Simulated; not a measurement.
**RuH (doublet): PBE, r2SCAN, PBE0, B3LYP, wB97M-V, B2PLYP, RPA-PBE over vertical spin and charge gaps, def2-TZVPP**

Aim: run RuH (doublet) with these functionals over vertical spin and charge gaps, and hold them against the top wave-function level at the same points.

Method: def2-TZVPP, all electrons in the functionals, frozen cores in the correlation of double hybrids and RPA; program: unnamed code, Gaussian basis.

To be run: PBE, r2SCAN, PBE0, B3LYP, wB97M-V, B2PLYP, RPA-PBE, at charge 0, doublet; charge 0, quartet; charge 1, singlet; charge 1, triplet.

8 further runs of the same task are left out: 3 for a known fault of the program, 5 set aside as unsound or not needed.

## (1) The geometry

The geometry is a PBE0/def2-TZVP stationary point (not a proven minimum). No spin-orbit coupling is included. Elements past krypton take def2 core potentials.

2 atoms, charge 0, spin multiplicity 2.

Atoms are counted from 1 here; the program's logs count them from 0.

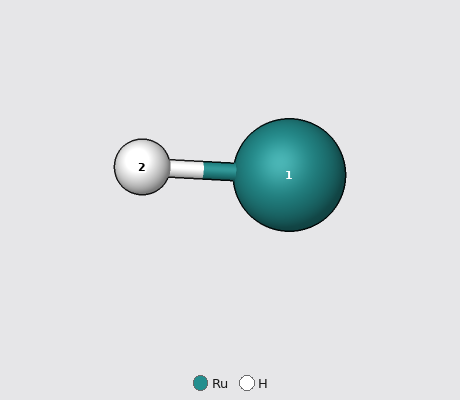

The structure; ruthenium teal, hydrogen white; atoms are numbered from 1 in the order of the file.

No dispersion term is added; wB97M-V holds VV10 nonlocal correlation. B3LYP takes the VWN-RPA correlation.

The geometry shown and the zero of energy belong to the point charge 0, doublet. The yardstick, UCCSD(T), and other wave-function levels (R restricted, U unrestricted, valence and pair active spaces) come from earlier runs.

## (2) PBE, charge 0, doublet

in.yaml reads:

```yaml
crystal:
  periodic: [false, false, false]
  atoms:
    - {symbol: Ru, position_ang: [0.000000, 0.000000, 0.000000]}
    - {symbol: H, position_ang: [0.000000, 0.000000, 1.581600]}
basis:
  gaussian: {orbitals: def2-TZVPP}
magnetization: {spin_polarized: true, initial_magnetization: 1}
hamiltonian: {xc: {name: PBE}}
output: {orbitals: {seedname: orbitals}}
```

Run with:

```
$ dft run in.yaml --threads 1 --pin off --events-out ev --progress --plain --max-ram 4096MiB --backend cpu
```

Log, cut to the lines that bear on the results:

```text
Functional definition: PBE
  name "PBE"
  cite "Perdew, Burke & Ernzerhof, Phys. Rev. Lett. 77, 3865 (1996) doi:10.1103/PhysRevLett.77.3865"
  parent pbe
[...]
388 factors; their error is unknown
[...]
mean field -2596.05219619 eV, -95.4031585428 hartree, gradient 7.6e-6 eV, S^2 1.704175; 5 other end points of the search recorded, 0 dependent functions left out
reference -2596.05223313 eV, -95.4031599001 hartree; 9, 8 occupied and 61, 62 virtual orbitals, 388 factors
Total energy: -2596.05223313 eV, -95.4031599001 hartree
```

Wall time 11 s (1 thread of AMD EPYC 7R13, shared host).

From the report: ⟨S²⟩ of the determinant 1.704 (pure doublet: 0.75). The determinant is far from a pure spin state, so its energy mixes those of several spin states (harmless only where they are near-degenerate, as at dissociation).

## (3) PBE, charge 0, quartet

in.yaml, as its differences from that of step 2:

```diff
@@ -7,3 +7,3 @@
   gaussian: {orbitals: def2-TZVPP}
-magnetization: {spin_polarized: true, initial_magnetization: 1}
+magnetization: {spin_polarized: true, initial_magnetization: 3}
 hamiltonian: {xc: {name: PBE}}
```

The command is unchanged.

Log, cut to the lines that bear on the results:

```text
Functional definition: PBE
  name "PBE"
  cite "Perdew, Burke & Ernzerhof, Phys. Rev. Lett. 77, 3865 (1996) doi:10.1103/PhysRevLett.77.3865"
  parent pbe
[...]
388 factors; their error is unknown
[...]
mean field -2596.63441937 eV, -95.4245548497 hartree, gradient 1.5e-5 eV, S^2 3.758480; 19 other end points of the search recorded, 0 dependent functions left out
reference -2596.63446241 eV, -95.4245564316 hartree; 10, 7 occupied and 60, 63 virtual orbitals, 388 factors
Total energy: -2596.63446241 eV, -95.4245564316 hartree
```

Run time: 8 s. Hardware: 1 thread of AMD EPYC 7R13, shared host.

From the report: ⟨S²⟩ of the determinant 3.758 (pure quartet: 3.75).

From charge 0, doublet: -0.582 eV.

## (4) PBE, charge 1, singlet

in.yaml, as its differences from that of step 3:

```diff
@@ -7,3 +7,4 @@
   gaussian: {orbitals: def2-TZVPP}
-magnetization: {spin_polarized: true, initial_magnetization: 3}
+total_charge: 1
+magnetization: {spin_polarized: true, initial_magnetization: 0}
 hamiltonian: {xc: {name: PBE}}
```

The command is unchanged.

Log, cut to the lines that bear on the results:

```text
Functional definition: PBE
  name "PBE"
  cite "Perdew, Burke & Ernzerhof, Phys. Rev. Lett. 77, 3865 (1996) doi:10.1103/PhysRevLett.77.3865"
  parent pbe
[...]
388 factors; their error is unknown
[...]
mean field -2587.74976036 eV, -95.0980496533 hartree, gradient 8.4e-6 eV, S^2 1.250068; 13 other end points of the search recorded, 0 dependent functions left out
reference -2587.74978612 eV, -95.0980506002 hartree; 8, 8 occupied and 62, 62 virtual orbitals, 388 factors
Total energy: -2587.74978612 eV, -95.0980506002 hartree
```

Wall time 14 s (1 thread of AMD EPYC 7R13, shared host).

From the report: ⟨S²⟩ of the determinant 1.250 (pure singlet: 0.00). The determinant is far from a pure spin state, so its energy mixes those of several spin states (harmless only where they are near-degenerate, as at dissociation).

From charge 0, doublet: +8.302 eV.

## (5) PBE, charge 1, triplet

in.yaml, as its differences from that of step 4:

```diff
@@ -8,3 +8,3 @@
 total_charge: 1
-magnetization: {spin_polarized: true, initial_magnetization: 0}
+magnetization: {spin_polarized: true, initial_magnetization: 2}
 hamiltonian: {xc: {name: PBE}}
```

Launched as before.

Log, cut to the lines that bear on the results:

```text
Functional definition: PBE
  name "PBE"
  cite "Perdew, Burke & Ernzerhof, Phys. Rev. Lett. 77, 3865 (1996) doi:10.1103/PhysRevLett.77.3865"
  parent pbe
[...]
388 factors; their error is unknown
[...]
mean field -2588.13756741 eV, -95.1123012996 hartree, gradient 5.3e-6 eV, S^2 2.019939; 7 other end points of the search recorded, 0 dependent functions left out
reference -2588.13758771 eV, -95.1123020457 hartree; 9, 7 occupied and 61, 63 virtual orbitals, 388 factors
Total energy: -2588.13758771 eV, -95.1123020457 hartree
```

Wall time 13 s (1 thread of AMD EPYC 7R13, shared host).

From the report: ⟨S²⟩ of the determinant 2.020 (pure triplet: 2.00).

From charge 0, doublet: +7.915 eV.

## (6) r2SCAN, charge 0, doublet

in.yaml reads:

```yaml
crystal:
  periodic: [false, false, false]
  atoms:
    - {symbol: Ru, position_ang: [0.000000, 0.000000, 0.000000]}
    - {symbol: H, position_ang: [0.000000, 0.000000, 1.581600]}
basis:
  gaussian: {orbitals: def2-TZVPP}
magnetization: {spin_polarized: true, initial_magnetization: 1}
hamiltonian: {xc: {name: r2SCAN}}
output: {forces: true}
```

Launched as before.

Log, cut to the lines that bear on the results:

```text
Functional definition: r2SCAN
  name "r2SCAN"
  cite "Furness, Kaplan, Ning, Perdew & Sun, J. Phys. Chem. Lett. 11, 8208 (2020) doi:10.1021/acs.jpclett.0c02405"
  cite "Furness, Kaplan, Ning, Perdew & Sun, J. Phys. Chem. Lett. 11, 9248 (2020) doi:10.1021/acs.jpclett.0c03077"
  parent r2scan
[...]
388 factors; their error is unknown
[...]
mean field -2596.46926829 eV, -95.4184856597 hartree, gradient 1.3e-5 eV, S^2 1.720674; 20 other end points of the search recorded, 0 dependent functions left out
[...]
reference -2596.46928806 eV, -95.4184863862 hartree; 9, 8 occupied and 61, 62 virtual orbitals, 388 factors
Total energy: -2596.46928806 eV, -95.4184863862 hartree
Atom 0 at     0.000000     0.000000     0.000000 Å, force    -0.000000     0.000000     0.134013 eV/Å
Atom 1 at     0.000000     0.000000     1.581600 Å, force     0.000000    -0.000000    -0.134013 eV/Å
Dipole moment:    -0.000410    -0.000000    -0.429687 e Å
```

It took 24 s on 1 thread of AMD EPYC 7R13, shared host.

From the report: ⟨S²⟩ of the determinant 1.721 (pure doublet: 0.75). The determinant is far from a pure spin state, so its energy mixes those of several spin states (harmless only where they are near-degenerate, as at dissociation).

## (7) r2SCAN, charge 0, quartet

in.yaml, as its differences from that of step 6:

```diff
@@ -7,3 +7,3 @@
   gaussian: {orbitals: def2-TZVPP}
-magnetization: {spin_polarized: true, initial_magnetization: 1}
+magnetization: {spin_polarized: true, initial_magnetization: 3}
 hamiltonian: {xc: {name: r2SCAN}}
```

Same command.

Log, cut to the lines that bear on the results:

```text
Functional definition: r2SCAN
  name "r2SCAN"
  cite "Furness, Kaplan, Ning, Perdew & Sun, J. Phys. Chem. Lett. 11, 8208 (2020) doi:10.1021/acs.jpclett.0c02405"
  cite "Furness, Kaplan, Ning, Perdew & Sun, J. Phys. Chem. Lett. 11, 9248 (2020) doi:10.1021/acs.jpclett.0c03077"
  parent r2scan
[...]
388 factors; their error is unknown
[...]
mean field -2597.15686047 eV, -95.4437542061 hartree, gradient 2.7e-6 eV, S^2 3.764992; 20 other end points of the search recorded, 0 dependent functions left out
[...]
reference -2597.15688082 eV, -95.4437549539 hartree; 10, 7 occupied and 60, 63 virtual orbitals, 388 factors
Total energy: -2597.15688082 eV, -95.4437549539 hartree
Atom 0 at     0.000000     0.000000     0.000000 Å, force    -0.000000     0.000000     0.000721 eV/Å
Atom 1 at     0.000000     0.000000     1.581600 Å, force     0.000000    -0.000000    -0.000721 eV/Å
Dipole moment:     0.000004    -0.000006    -0.438966 e Å
```

Wall time 19 s (1 thread of AMD EPYC 7R13, shared host).

From the report: ⟨S²⟩ of the determinant 3.765 (pure quartet: 3.75).

From charge 0, doublet: -0.688 eV.

## (8) r2SCAN, charge 1, singlet

in.yaml, as its differences from that of step 7:

```diff
@@ -7,4 +7,4 @@
   gaussian: {orbitals: def2-TZVPP}
-magnetization: {spin_polarized: true, initial_magnetization: 3}
+total_charge: 1
+magnetization: {spin_polarized: true, initial_magnetization: 0}
 hamiltonian: {xc: {name: r2SCAN}}
-output: {forces: true}
```

Same command.

Log, cut to the lines that bear on the results:

```text
Functional definition: r2SCAN
  name "r2SCAN"
  cite "Furness, Kaplan, Ning, Perdew & Sun, J. Phys. Chem. Lett. 11, 8208 (2020) doi:10.1021/acs.jpclett.0c02405"
  cite "Furness, Kaplan, Ning, Perdew & Sun, J. Phys. Chem. Lett. 11, 9248 (2020) doi:10.1021/acs.jpclett.0c03077"
  parent r2scan
[...]
388 factors; their error is unknown
[...]
mean field -2588.29126062 eV, -95.1179494209 hartree, gradient 2.2e-6 eV, S^2 1.424210; 18 other end points of the search recorded, 0 dependent functions left out
reference -2588.29126785 eV, -95.1179496866 hartree; 8, 8 occupied and 62, 62 virtual orbitals, 388 factors
Total energy: -2588.29126785 eV, -95.1179496866 hartree
```

Wall time 26 s (1 thread of AMD EPYC 7R13, shared host).

From the report: ⟨S²⟩ of the determinant 1.424 (pure singlet: 0.00). The determinant is far from a pure spin state, so its energy mixes those of several spin states (harmless only where they are near-degenerate, as at dissociation).

From charge 0, doublet: +8.178 eV.

## (9) r2SCAN, charge 1, triplet

in.yaml, as its differences from that of step 8:

```diff
@@ -8,3 +8,3 @@
 total_charge: 1
-magnetization: {spin_polarized: true, initial_magnetization: 0}
+magnetization: {spin_polarized: true, initial_magnetization: 2}
 hamiltonian: {xc: {name: r2SCAN}}
```

The command is unchanged.

Log, cut to the lines that bear on the results:

```text
Functional definition: r2SCAN
  name "r2SCAN"
  cite "Furness, Kaplan, Ning, Perdew & Sun, J. Phys. Chem. Lett. 11, 8208 (2020) doi:10.1021/acs.jpclett.0c02405"
  cite "Furness, Kaplan, Ning, Perdew & Sun, J. Phys. Chem. Lett. 11, 9248 (2020) doi:10.1021/acs.jpclett.0c03077"
  parent r2scan
[...]
388 factors; their error is unknown
[...]
mean field -2588.63142431 eV, -95.1304502059 hartree, gradient 4.9e-6 eV, S^2 2.342697; 14 other end points of the search recorded, 0 dependent functions left out
reference -2588.63143174 eV, -95.1304504790 hartree; 9, 7 occupied and 61, 63 virtual orbitals, 388 factors
Total energy: -2588.63143174 eV, -95.1304504790 hartree
```

Run time: 26 s. Hardware: 1 thread of AMD EPYC 7R13, shared host.

From the report: ⟨S²⟩ of the determinant 2.343 (pure triplet: 2.00).

From charge 0, doublet: +7.838 eV.

## (10) PBE0, charge 0, doublet

in.yaml reads:

```yaml
crystal:
  periodic: [false, false, false]
  atoms:
    - {symbol: Ru, position_ang: [0.000000, 0.000000, 0.000000]}
    - {symbol: H, position_ang: [0.000000, 0.000000, 1.581600]}
basis:
  gaussian: {orbitals: def2-TZVPP}
magnetization: {spin_polarized: true, initial_magnetization: 1}
hamiltonian: {xc: {name: PBE0}}
output: {forces: true, orbitals: {seedname: orbitals}}
```

The command is unchanged.

Log, cut to the lines that bear on the results:

```text
Functional definition: PBE0
  name "PBE0"
  cite "Adamo & Barone, J. Chem. Phys. 110, 6158 (1999) doi:10.1063/1.478522"
  cite "Perdew, Burke & Ernzerhof, Phys. Rev. Lett. 77, 3865 (1996) doi:10.1103/PhysRevLett.77.3865"
  parent pbe
[...]
440 factors; their error is unknown
[...]
mean field -2595.14111368 eV, -95.3696768778 hartree, gradient 1.4e-5 eV, S^2 1.698092; 8 other end points of the search recorded, 0 dependent functions left out
[...]
reference -2595.14114213 eV, -95.3696779233 hartree; 9, 8 occupied and 61, 62 virtual orbitals, 440 factors
Total energy: -2595.14114213 eV, -95.3696779233 hartree
Atom 0 at     0.000000     0.000000     0.000000 Å, force    -0.000000    -0.000000    -0.004679 eV/Å
Atom 1 at     0.000000     0.000000     1.581600 Å, force     0.000000     0.000000     0.004679 eV/Å
Dipole moment:     0.000000     0.000544    -0.478391 e Å
```

Run time: 7 s. Hardware: 1 thread of AMD EPYC 7R13, shared host.

From the report: ⟨S²⟩ of the determinant 1.698 (pure doublet: 0.75). The determinant is far from a pure spin state, so its energy mixes those of several spin states (harmless only where they are near-degenerate, as at dissociation).

## (11) PBE0, charge 0, quartet

in.yaml, as its differences from that of step 10:

```diff
@@ -7,3 +7,3 @@
   gaussian: {orbitals: def2-TZVPP}
-magnetization: {spin_polarized: true, initial_magnetization: 1}
+magnetization: {spin_polarized: true, initial_magnetization: 3}
 hamiltonian: {xc: {name: PBE0}}
```

Launched as before.

Log, cut to the lines that bear on the results:

```text
Functional definition: PBE0
  name "PBE0"
  cite "Adamo & Barone, J. Chem. Phys. 110, 6158 (1999) doi:10.1063/1.478522"
  cite "Perdew, Burke & Ernzerhof, Phys. Rev. Lett. 77, 3865 (1996) doi:10.1103/PhysRevLett.77.3865"
  parent pbe
[...]
440 factors; their error is unknown
[...]
mean field -2595.82607165 eV, -95.3948486191 hartree, gradient 1.1e-5 eV, S^2 3.765208; 8 other end points of the search recorded, 0 dependent functions left out
[...]
reference -2595.82610413 eV, -95.3948498126 hartree; 10, 7 occupied and 60, 63 virtual orbitals, 440 factors
Total energy: -2595.82610413 eV, -95.3948498126 hartree
Atom 0 at     0.000000     0.000000     0.000000 Å, force     0.000000     0.000003    -0.104556 eV/Å
Atom 1 at     0.000000     0.000000     1.581600 Å, force    -0.000000    -0.000003     0.104556 eV/Å
Dipole moment:    -0.000000     0.000000    -0.477715 e Å
```

Wall time 4.9 s (1 thread of AMD EPYC 7R13, shared host).

From the report: ⟨S²⟩ of the determinant 3.765 (pure quartet: 3.75).

From charge 0, doublet: -0.685 eV.

## (12) PBE0, charge 1, singlet

in.yaml reads:

```yaml
crystal:
  periodic: [false, false, false]
  atoms:
    - {symbol: Ru, position_ang: [0.000000, 0.000000, 0.000000]}
    - {symbol: H, position_ang: [0.000000, 0.000000, 1.581600]}
basis:
  gaussian: {orbitals: def2-TZVPP}
total_charge: 1
magnetization: {spin_polarized: true, initial_magnetization: 0}
hamiltonian: {xc: {name: PBE0}}
output: {orbitals: {seedname: orbitals}}
```

The command is unchanged.

Log, cut to the lines that bear on the results:

```text
Functional definition: PBE0
  name "PBE0"
  cite "Adamo & Barone, J. Chem. Phys. 110, 6158 (1999) doi:10.1063/1.478522"
  cite "Perdew, Burke & Ernzerhof, Phys. Rev. Lett. 77, 3865 (1996) doi:10.1103/PhysRevLett.77.3865"
  parent pbe
[...]
440 factors; their error is unknown
[...]
mean field -2587.04462228 eV, -95.0721363069 hartree, gradient 4.7e-6 eV, S^2 1.246552; 9 other end points of the search recorded, 0 dependent functions left out
reference -2587.04463962 eV, -95.0721369441 hartree; 8, 8 occupied and 62, 62 virtual orbitals, 440 factors
Total energy: -2587.04463962 eV, -95.0721369441 hartree
```

It took 6.5 s on 1 thread of AMD EPYC 7R13, shared host.

From the report: ⟨S²⟩ of the determinant 1.247 (pure singlet: 0.00). The determinant is far from a pure spin state, so its energy mixes those of several spin states (harmless only where they are near-degenerate, as at dissociation).

From charge 0, doublet: +8.097 eV.

(Part 1 of 3 ends here.)
